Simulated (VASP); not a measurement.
# Vibrational modes of CrSBr

CrSBr, orthorhombic, space group Pmmn (No. 59), a = 3.495 Å, b = 4.709 Å and c = 7.732 Å. The arrows show how the atoms move in one of the vibrations at the zone centre; half a period later all arrows turn round. Modes computed with LDA+U in VASP (6 × 6 × 4 k-points), at the computed lattice constants.

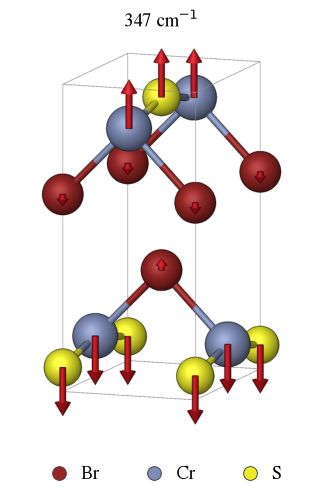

The mode at 347 cm⁻¹: Cr has 59 % of the kinetic energy.

The run is spin-polarised.

Measured cost: 9.9 min on 4 MPI ranks of Intel Xeon 6975P-C (Granite Rapids), shared host (VASP, finite displacements, LDA+U, spin-polarised, CrSBr, 6 atoms, k-mesh 6×6×4, cutoff 450 eV).
